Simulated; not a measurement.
# Structure of CaTiO₃

CaTiO₃, orthorhombic, space group Cmcm (No. 63), a = 7.569 Å, b = 7.648 Å and c = 7.640 Å. The picture shows the structure after relaxing cell and atoms with PBEsol.

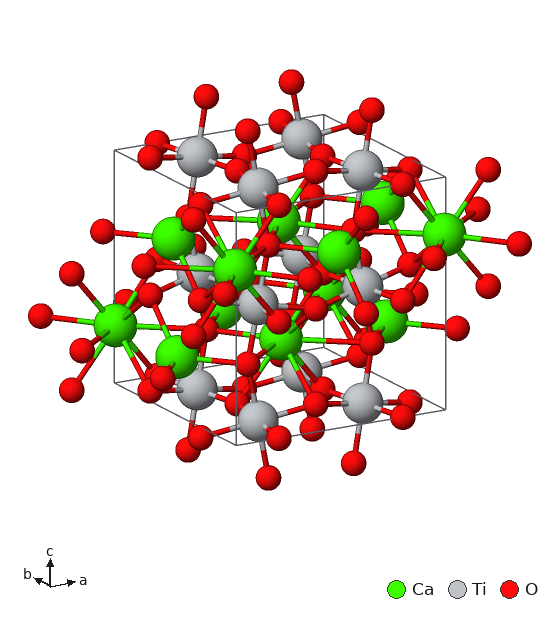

The frame is the conventional cell. Atoms beyond the cell are drawn where they complete the neighbours of those inside.

Of the 8 Ca atoms in the cell, 4 have four O neighbours, 2.31–2.34 Å away. The other 4 have ten O neighbours, 2.46–2.88 Å away. Around each Ti lie six O, at the corners of an octahedron, 1.94–1.95 Å away. The TiO₆ octahedra share corners with one another. Taken together, the bonds run through the whole crystal in three dimensions.

The conventional cell holds 8 formula units in 442.3 Å³, which makes a density of 4.08 g/cm³. Whether CaTiO₃ takes this structure at room conditions isn't tested here.

Cost of the run (cell relaxation, PBEsol, CaTiO3, 20 atoms, k-mesh 5×5×4, cutoff 420 eV): 77 s of wall time on 4 threads of Arm Neoverse V1, shared host.
